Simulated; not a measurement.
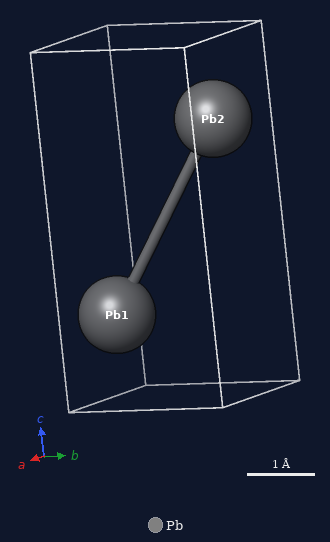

The input geometry (ball-and-stick view of the reduced cell, seen slightly off an axis; atoms are numbered from 1 in the order of the input). Near neighbours in the crystal (not all of them lie inside the picture): Pb has 12 Pb at 3.43 to 3.57 Å.

Run report: Pb, phonon calculation

- system: Pb (C2/m, 2 atoms in the cell)
- method: DFT, PBEsol, plane waves, PAW, no spin polarisation

The structure derives from a Materials Project entry. Figures and captions count atoms from 1; the log counts them from 0 in places.

Output:
```
Engine: dft, aarch64-unknown-linux-gnu
Pseudopotentials: kind: paw
Pseudopotential: Pb, paw, valence charge 14, recommended cutoff 420 eV (normal), Pb.paw
Functional definition: PBEsol
  exchange = pbesol_x
  correlation = pbesol_c
Crystal: 2 atoms, lattice volume = 61.177 Å³
Basis set: ecut = 420 eV, 1187 PW (Γ), exchange–correlation on 90×90×160 points (8 copies of the dense FFT grid, shifted against one another)
Bands: 18, of which v1, the nominal top of the filled ones, is band 14 counted from 1 (13 counted from 0)
Symmetry: 8 space group operations
k-points: 172 of 600
Non-local potential: Pb, projectors of the file, l = 0: 2, l = 1: 2, l = 2: 2, l = 3: 2
PAW form: soft (Blöchl's): semilocal exchange-correlation on the pseudo side does not see the compensation charge
PAW frozen core: Pb, regenerated for the run's functional, and the local potential with it (the file was generated under x = pbe(κ = 0.804, μ = 0.2195149727645171), c = pbe(β = 0.06672455060314922))
PAW one-centre angular grid: Pb, 590 points (default); XC on 64 Gauss nodes
Initial density: superposition of atomic densities (neutral atoms: chi_scale 0, normalization atom), corrected by the library's trained network
Initial wavefunctions: pseudopotential atomic-orbital guess
Functional: x = pbesol(κ = 0.804, μ = 0.12345679012345678), c = pbesol(β = 0.046)
SCF iter   1: F=—  HF=-23509.887756 eV  |F-HF|=—  |Δ(HF+E_count)|=         —  Δρ=2.08e-3  dr2=2.16e-3  ethr=1.77e-3  ⟨swp⟩=6.4  Hψ=12800  notcnv=1
preconditioner: auto → Kerker (q_TF=auto, 2.395 Å⁻¹)  [metal: Δε(μ)=0.057 eV  Ē_g=16.693 eV  σ=0.050 eV  W_gap=0.27  n_scr=16 (ndim 8)  ℏωp=25.1 eV  f_vac=0.000  D(μ)=0.78/eV (n_scr^D=2)]
SCF iter   2: F=—  HF=-23509.887659 eV  |F-HF|=—  |Δ(HF+E_count)|=   9.73e-5  Δρ=1.04e-3  dr2=5.84e-4  ethr=7.71e-6  ⟨swp⟩=4.0  Hψ=8475  notcnv=0  defer=16
iter 3 solved again at ethr=4.16e-8 eV; its pass at ethr=2.09e-6 eV (dr2=1.16e-5 eV) is discarded
SCF iter   3: F=—  HF=-23509.887440 eV  |F-HF|=—  |Δ(HF+E_count)|=   2.19e-4  Δρ=1.12e-4  dr2=9.81e-6  ethr=4.16e-8  ⟨swp⟩=4.5  Hψ=15043  notcnv=0  defer=1
eigensolver tolerance schedule: the retry pair's looser diagonalisation over-reported the residual by 0.19 of it (diagonalisation noise at 0.19 of the residual, at the tolerance the schedule requests for it); recorded, not acted on — ethr = c·dr2/N_el stays at c = 1.0e-1
SCF iter   4: F=—  HF=-23509.887440 eV  |F-HF|=—  |Δ(HF+E_count)|=   1.29e-7  Δρ=3.48e-5  dr2=1.21e-6  ethr=3.50e-8  ⟨swp⟩=3.4  Hψ=6060  notcnv=0  defer=1
SCF iter   5: F=—  HF=-23509.887440 eV  |F-HF|=—  |Δ(HF+E_count)|=   1.20e-7  Δρ=9.26e-6  dr2=4.77e-8  ethr=4.32e-9  ⟨swp⟩=4.1  Hψ=8287  notcnv=0
SCF iter   6: F=—  HF=-23509.887440 eV  |F-HF|=—  |Δ(HF+E_count)|=   1.31e-8  Δρ=2.01e-6  dr2=1.12e-9  ethr=1.70e-10  ⟨swp⟩=3.7  Hψ=7985  notcnv=0
SCF iter   7: F=—  HF=-23509.887440 eV  |F-HF|=—  |Δ(HF+E_count)|=  6.18e-10  Δρ=6.32e-7  dr2=1.69e-10  ethr=4.00e-12  ⟨swp⟩=4.6  Hψ=8289  notcnv=0
SCF iter   8: F=-23509.887440 eV  HF=-23509.887440 eV  |F-HF|=7.28e-12  |Δ(HF+E_count)|=  1.46e-11  Δρ=1.35e-7  dr2=1.17e-11  ethr=1.00e-12  ⟨swp⟩=2.9  Hψ=5892  notcnv=0
SCF 1 converged in 8 iterations: F = -23509.887440 eV  dr2 = 1.17e-11
  Residual-converged pass: ⟨swp⟩=4.0  Hψ=8370  notcnv=0  max |occ|·‖R‖ = 1.7e-7 eV (tolerance 1.7e-7 eV)  dr2=1.13e-11  dr2_onsite=1.41e-12  max |Δocc| = 2.0e-8
  greatest PAW one-centre occupation: 0.978 electrons in one spin orbital (limit 2), on the Pb atom at site 1 (counted from 0), in its partial waves of l = 2
Symmetry: 2 space group operations
k-points: 172 of 600 (time reversal used)
Initial density: handed on by an earlier stage of this run
Initial wavefunctions: those handed on with the density
iter 1 solved again at ethr=5.72e-6 eV; its pass at ethr=1.00e-1 eV (dr2=1.60e-3 eV) is discarded
SCF iter   1: F=—  HF=-23509.887437 eV  |F-HF|=—  |Δ(HF+E_count)|=         —  Δρ=2.72e-5  dr2=6.19e-7  ethr=5.72e-6  ⟨swp⟩=4.6  Hψ=15815  notcnv=0  defer=13
eigensolver tolerance schedule: the retry pair's looser diagonalisation over-reported the residual by 2586.05 of it (diagonalisation noise at 0.17 of the residual, at the tolerance the schedule requests for it); recorded, not acted on — ethr = c·dr2/N_el stays at c = 1.0e-1
preconditioner: auto → Kerker (q_TF=auto, 2.395 Å⁻¹)  [metal: Δε(μ)=0.063 eV  Ē_g=16.724 eV  σ=0.050 eV  W_gap=0.30  n_scr=16 (ndim 8)  ℏωp=25.1 eV  f_vac=0.000  D(μ)=0.78/eV (n_scr^D=2)]
SCF iter   2: F=—  HF=-23509.887438 eV  |F-HF|=—  |Δ(HF+E_count)|=   9.58e-7  Δρ=1.52e-5  dr2=1.80e-7  ethr=2.21e-9  ⟨swp⟩=4.3  Hψ=9370  notcnv=0
iter 3 solved again at ethr=6.07e-11 eV; its pass at ethr=6.43e-10 eV (dr2=1.70e-8 eV) is discarded
SCF iter   3: F=—  HF=-23509.887438 eV  |F-HF|=—  |Δ(HF+E_count)|=   2.66e-8  Δρ=3.93e-6  dr2=1.19e-8  ethr=6.07e-11  ⟨swp⟩=4.0  Hψ=13273  notcnv=0
eigensolver tolerance schedule: the retry pair's looser diagonalisation over-reported the residual by 0.43 of it (diagonalisation noise at 0.50 of the residual, at the tolerance the schedule requests for it); recorded, not acted on — ethr = c·dr2/N_el stays at c = 1.0e-1
SCF iter   4: F=—  HF=-23509.887438 eV  |F-HF|=—  |Δ(HF+E_count)|=   1.00e-9  Δρ=6.82e-7  dr2=5.13e-10  ethr=4.24e-11  ⟨swp⟩=2.7  Hψ=5724  notcnv=0
SCF iter   5: F=—  HF=-23509.887438 eV  |F-HF|=—  |Δ(HF+E_count)|=  3.27e-10  Δρ=4.83e-7  dr2=1.93e-10  ethr=1.83e-12  ⟨swp⟩=4.0  Hψ=10068  notcnv=0
SCF iter   6: F=—  HF=-23509.887438 eV  |F-HF|=—  |Δ(HF+E_count)|=  7.28e-11  Δρ=1.61e-7  dr2=2.14e-11  ethr=1.00e-12  ⟨swp⟩=2.9  Hψ=5798  notcnv=0
iter 7 closing phase opened: the close's accurate solve read dr2=6.51e-12 eV against 6.25e-12 eV; the close is withheld, and while its budget lasts the loop goes on, solving accurately
SCF iter   7: F=-23509.887438 eV  HF=-23509.887438 eV  |F-HF|=1.09e-11  |Δ(HF+E_count)|=  7.28e-12  Δρ=7.73e-8  dr2=4.68e-12  ethr=1.00e-12  ⟨swp⟩=2.0  Hψ=16539  notcnv=0
SCF iter   8: F=—  HF=-23509.887438 eV  |F-HF|=—  |Δ(HF+E_count)|=  3.64e-12  Δρ=9.57e-8  dr2=6.51e-12  ethr=1.00e-12  ⟨swp⟩=1.0  Hψ=3096  notcnv=0
SCF iter   9: F=-23509.887438 eV  HF=-23509.887438 eV  |F-HF|=7.28e-12  |Δ(HF+E_count)|=  7.28e-12  Δρ=1.82e-8  dr2=1.35e-13  ethr=1.00e-12  ⟨swp⟩=4.8  Hψ=10603  notcnv=0
SCF 2 converged in 9 iterations: F = -23509.887438 eV  dr2 = 1.35e-13
  Residual-converged pass: the last iteration was solved by the pass's rule, and is the pass (adopted: true)  max |occ|·‖R‖ = 1.0e-8 eV (tolerance 1.0e-8 eV)  dr2=1.35e-13  dr2_onsite=2.69e-14
  greatest PAW one-centre occupation: 0.978 electrons in one spin orbital (limit 2), on the Pb atom at site 0 (counted from 0), in its partial waves of l = 2
Symmetry: 1 space group operations
k-points: 304 of 600 (time reversal used)
iter 1 solved again at ethr=6.55e-6 eV; its pass at ethr=1.00e-1 eV (dr2=1.84e-3 eV) is discarded
SCF iter   1: F=—  HF=-23509.887435 eV  |F-HF|=—  |Δ(HF+E_count)|=         —  Δρ=3.18e-5  dr2=7.69e-7  ethr=6.55e-6  ⟨swp⟩=4.6  Hψ=27887  notcnv=0  defer=11
eigensolver tolerance schedule: the retry pair's looser diagonalisation over-reported the residual by 2385.93 of it (diagonalisation noise at 0.19 of the residual, at the tolerance the schedule requests for it); recorded, not acted on — ethr = c·dr2/N_el stays at c = 1.0e-1
SCF iter   2: F=—  HF=-23509.887436 eV  |F-HF|=—  |Δ(HF+E_count)|=   1.15e-6  Δρ=1.94e-5  dr2=4.29e-7  ethr=2.75e-9  ⟨swp⟩=4.6  Hψ=16306  notcnv=0
SCF iter   3: F=—  HF=-23509.887436 eV  |F-HF|=—  |Δ(HF+E_count)|=   7.87e-8  Δρ=6.90e-6  dr2=8.19e-8  ethr=1.53e-9  ⟨swp⟩=2.0  Hψ=9797  notcnv=0
SCF iter   4: F=—  HF=-23509.887436 eV  |F-HF|=—  |Δ(HF+E_count)|=   6.05e-9  Δρ=3.20e-6  dr2=9.67e-9  ethr=2.93e-10  ⟨swp⟩=3.9  Hψ=13242  notcnv=0
SCF iter   5: F=—  HF=-23509.887436 eV  |F-HF|=—  |Δ(HF+E_count)|=   2.78e-9  Δρ=1.24e-6  dr2=2.82e-9  ethr=3.45e-11  ⟨swp⟩=2.9  Hψ=10391  notcnv=0
SCF iter   6: F=—  HF=-23509.887436 eV  |F-HF|=—  |Δ(HF+E_count)|=  4.66e-10  Δρ=4.65e-7  dr2=3.34e-10  ethr=1.01e-11  ⟨swp⟩=3.1  Hψ=11019  notcnv=0
iter 7 solved again at ethr=1.00e-12 eV; its pass at ethr=1.19e-12 eV (dr2=1.95e-11 eV) is discarded
SCF iter   7: F=—  HF=-23509.887436 eV  |F-HF|=—  |Δ(HF+E_count)|=  2.91e-11  Δρ=1.40e-7  dr2=1.88e-11  ethr=1.00e-12  ⟨swp⟩=2.0  Hψ=21925  notcnv=0
SCF iter   8: F=-23509.887436 eV  HF=-23509.887436 eV  |F-HF|=3.64e-12  |Δ(HF+E_count)|=  3.64e-12  Δρ=2.10e-8  dr2=5.55e-13  ethr=1.00e-12  ⟨swp⟩=2.0  Hψ=9796  notcnv=0
SCF 3 converged in 8 iterations: F = -23509.887436 eV  dr2 = 5.55e-13
  Residual-converged pass: ⟨swp⟩=4.9  Hψ=19138  notcnv=0  max |occ|·‖R‖ = 1.0e-8 eV (tolerance 1.0e-8 eV)  dr2=2.76e-13  dr2_onsite=5.81e-14  max |Δocc| = 1.8e-9
SCF converged after 8 iterations
Free energy (F): -23509.887440 eV
Harris-Foulkes:  -23509.887440 eV  (|F-HF|=7.28e-12)
Internal energy: -23509.880672 eV  (E = F + TS)
E sigma→0 (E₀):  -23509.884056 eV
Entropy (-TS):   -0.006768 eV (-3.384 meV/atom)
Fermi energy:    10.660472 eV
--- Per-component energies (eV) ---
  E_band       = -80.559027
  E_kinetic    = 577.952510
  E_local      = -2045.860566  (includes V_loc(G=0)·N_el)
  E_nonlocal   = 703.266428
  E_hartree    = 810.110265
  E_xc         = -438.058162
  E_vxc        = -265.535888  (∫ρ·V_xc dr)
  E_paw        = -20511.183450  (= ΣΔE_a)
  E_vpaw       = -670.602004  (= ΣTr[D̂ρ^β])
  E_aug_tail   = -0.000001  (compensation charges beyond the density's cutoff)
  E_ewald      = -2606.231930
  E_core_change = 0.124233  (= ΣΔE_core)
  E_smearing   = -0.006768  (= −TS)
  E_closure    = 0.000000  (closes the sum)
  Σ components = -23509.887440   (vs F -23509.887440, Δ=0.00e0)
--- Forces (eV/Å), atoms counted from 1 ---
  atom   1  Pb     0.00000000     0.00000000     0.00000000
  atom   2  Pb     0.00000000     0.00000000     0.00000000
  max |Σ_I F_I| component: 0.00e0 eV/Å
--- Band table (eV; the first three rows and the last of 172) ---
  k-point 0: bands = ["-6.3919", "-6.3712", "-6.3572", "-6.3255", "-6.3156", "-6.3067", "-6.2365", "-6.1755", "-6.0785", "-6.0569", "-1.0469", "2.7138", "6.5254", "15.4501", "16.4267", "17.8494", "17.8662", "18.2668"]
  k-point 1: bands = ["-6.3801", "-6.3666", "-6.3529", "-6.3150", "-6.3146", "-6.3014", "-6.2370", "-6.1791", "-6.0919", "-6.0755", "-0.9099", "2.1306", "7.3984", "15.5778", "16.5032", "16.7920", "17.6469", "17.7200"]
  k-point 2: bands = ["-6.3581", "-6.3570", "-6.3404", "-6.3153", "-6.2901", "-6.2883", "-6.2275", "-6.1831", "-6.1270", "-6.1247", "-0.4983", "1.1038", "9.2885", "14.2059", "15.9416", "16.7202", "17.1046", "17.4069"]
  k-point 171: bands = ["-6.4146", "-6.4146", "-6.3063", "-6.3063", "-6.1913", "-6.1913", "-6.1655", "-6.1655", "-6.0815", "-6.0815", "2.6422", "2.6422", "8.3975", "8.3975", "11.3135", "11.3135", "14.3968", "14.3968"]
--- Phonons: 2 displaced members + reference (amplitude 0.0025 Å, Σ member SCF iterations 17) ---
  symmetry images taken by strict's conditions (phonons.symmetry_images: auto; settled by no image being taken that strict refuses)
  ASR residual: 1.296e-5 → 0.000e0 eV/Å²; symmetrization residual: 8.154e-6 eV/Å²
  largest component of a force at the reference: 0.0e0 eV/Å
  ASR residual per site (eV/Å²): 1.30e-5 1.30e-5
  Γ frequencies (cm⁻¹): 0.00 0.00 0.00 32.12 41.42 75.88
  density of states and harmonic sums: on the 21×21×11 q-mesh, interpolated from the force constants of a 1×1×1 supercell (no non-analytic term)
  largest difference from the sums on the solved wave vectors: F 9.05e-1 eV, S 1.14e-3 and C_V 2.35e-4 eV/K
  zero-point energy: 0.011773 eV/cell   skipped modes (ω ≤ 0): 363, of them read as no rigid motion or as one in doubt: 360 (2.721e-1 modes/cell left out, lowest 0.00 cm⁻¹)   left out of the sums: 4.55e-2 of the cell's modes: C_V's classical limit lies that fraction below 3 k_B per atom; for a crystal, a wire or a layer, F and S can be off by more, and a phonons.interpolated_qmesh denser along its periods is the remedy for the sampling
```

This output came from the following input.

The input:
```yaml
crystal:
  lattice:
    - [3.08943799715, -1.73367051144, -0.44286464244]
    - [3.08943799715, 1.73367051144, -0.44286464244]
    - [-3.03920539976, 0.0, 6.14662407276]
  atoms:
    - { symbol: Pb, position: [0.0, 0.0, 0.25] }
    - { symbol: Pb, position: [1.0, 1.0, 0.75] }
kpoints:
  mp_grid: { grid: [10, 10, 6] }
scf:
  occupations: { method: fermi_dirac, width: 0.05 }
  eigensolver: { kind: davidson }
hamiltonian:
  xc: pbesol
  pseudopotentials: { kind: paw }
phonons:
  supercell: [1, 1, 1]
basis:
  precision: f64
  ecutrho_ratio: 12
accuracy: low
```

Run as:
```bash
dft run input.yaml --threads 1 --pin off --max-ram 3072MiB --backend cpu --events-out ev --progress --plain --runs-dir out
```

Summary:

- outcome: converged
- space group (tolerance 0.01 Å): C2/m (12)
- electrons treated: 28
- free energy: −23509.8874 eV
- Fermi energy: 10.660 eV
- largest force (length of the vector): under 0.001 eV/Å
- hardware: 1 thread of Arm Neoverse V1, 24 GiB of memory available, shared host
- wall time: 91 s
- peak memory: 0.65 GiB

Settings chosen away from the usual ones: scf.eigensolver.kind = "davidson", basis.precision = "f64", accuracy = "low", basis.ecutrho_ratio = 12. These settings are looser than, or depart from, a standard set-up, so the numbers are not reference values for this system. The input asks for low accuracy. Spin–orbit coupling is left out, which matters for Pb.
